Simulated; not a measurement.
# TaHCl (quartet): inputs that go wrong at distance Ta1–Cl2 = 2.311 Å

2 inputs are run for TaHCl (quartet) as typed; the log has to tell whether the result can be used and what must change.

Method: the settings change from run to run; program: unnamed code, Gaussian basis.

30 further runs of the same task are left out: 7 for a known fault of the program, 1 for a mislabelled method, 16 that didn't finish, 6 set aside as unsound or not needed.

## Step 1: The geometry

The geometry derives from a PBE0/def2-TZVP stationary point (not a proven minimum). One bond is set to the value named and the two fragments are kept rigid. No spin-orbit coupling is included. Elements past krypton take def2 core potentials.

3 atoms, charge 0, spin multiplicity 4.

Atoms are counted from 1 here; the program's logs count them from 0.

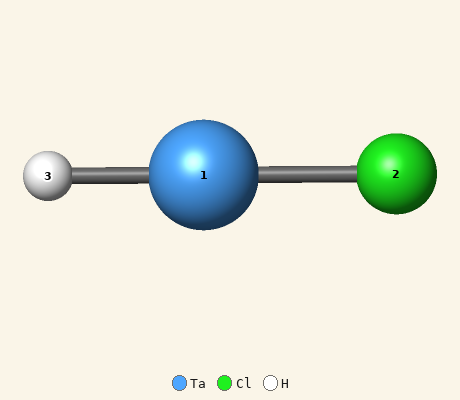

The geometry (tantalum blue, chlorine green, hydrogen white); atoms are numbered from 1 in the order of the file.

Geometry (Å):

```xyz
3
charge 0, multiplicity 4
Ta    0.0000    0.0000    0.1496
Cl    0.0000    0.0000   -2.1617
H     0.0000    0.0000    2.0121
```

## Step 2: Attempt 1

in.yaml reads:

```yaml
crystal:
  periodic: [false, false, false]
  atoms:
    - {symbol: Ta, position_ang: [0.000000, 0.000000, 0.149600]}
    - {symbol: Cl, position_ang: [0.000000, 0.000000, -2.161700]}
    - {symbol: H, position_ang: [0.000000, 0.000000, 2.012100]}
basis:
  gaussian: {orbitals: def2-SVP}
magnetization: {spin_polarized: false, initial_magnetization: 3}
correlation: {method: fic_mrcisd_q, electrons: outside_noble_gas}
accuracy: high
```

The run is started by

```bash
dft run in.yaml --threads 1 --pin off --events-out ev --progress --plain --max-ram 2393MiB
```

What it wrote:

```text
Error: this correlation method needs an active space: name one as the reference
```

It took 0.03 s on 1 thread of Arm Neoverse V2, shared host.

Diagnosis: The run was refused. This method needs an active space and has none. Fix: add an active_space block.

## Step 3: Attempt 2

in.yaml reads:

```yaml
crystal:
  periodic: [false, false, false]
  atoms:
    - {symbol: Ta, position_ang: [0.300000, 0.050000, -2.111700]}
    - {symbol: Cl, position_ang: [0.000000, 0.000000, -2.161700]}
    - {symbol: H, position_ang: [0.000000, 0.000000, 2.012100]}
basis:
  gaussian: {orbitals: def2-SVP}
magnetization: {spin_polarized: true, initial_magnetization: 3}
correlation: {method: ccsd, electrons: outside_noble_gas, diis_vectors: 2}
scf: {omitted_lower_state_checks: [cluster_reference]}
```

Same command.

What it wrote (excerpt; [...] marks lines left out):

```text
Functional definition: HF
  name "HF"
  cite "Fock, Z. Phys. 61, 126 (1930) doi:10.1007/BF01340294"
  parent pbe
[...]
538 factors; integrals over basis functions are off by at most 5.7e-4 eV
[...]
a density is far from that of the atoms, so the factors are made again for it
607 factors; integrals over basis functions are off by at most 5.5e-4 eV
[...]
mean field -8109.13378622 eV, -298.0051700752 hartree, gradient 6.0e-6 eV, S^2 3.767439; 4 other end points of the search recorded, 0 dependent functions left out
9 core orbitals not correlated: weight in the atoms' cores, before any rotation towards them, 0.115 or more for the frozen orbitals, at most 0.042 for the correlated occupied ones
reference -8109.13378622 eV, -298.0051700752 hartree; 8, 5 occupied and 38, 41 virtual orbitals, 607 factors
second order -4.24631704 eV of doubles, -0.00000000 eV of singles
cycle   1  -4.12667911 eV  change    1.2e-1 eV  update   3.3e-2
[...]
cycle   8  -4.18749233 eV  change   -5.9e-6 eV  update   4.0e-6
Total energy: -8113.32127854 eV, -298.1590575798 hartree
Checks for a lower state left out: cluster_reference
```

Run time: 2.1 s. Hardware: 1 thread of Arm Neoverse V2, shared host.

What is wrong: The run converged, which proves nothing about the input. One atom lies on top of another. The shortest distance is 0.31 Å, against 1.86 Å in the geometry of step 1. Its energy belongs to another geometry. Fix: restore its position.

## Step 4: Summary

| attempt | level | ended | cause | time |
| --- | --- | --- | --- | --- |
| 1 | 'fic_mrcisd_q'/def2-SVP | refused | this method needs an active space and has none | 0.03 s |
| 2 | CCSD on UHF/def2-SVP | converged | one atom lies on top of another | 2.1 s |

1 refused, 1 converged. The input that converges on a wrong geometry or spin is the dangerous one: no error points at it, so geometry and ⟨S²⟩ have to be checked.
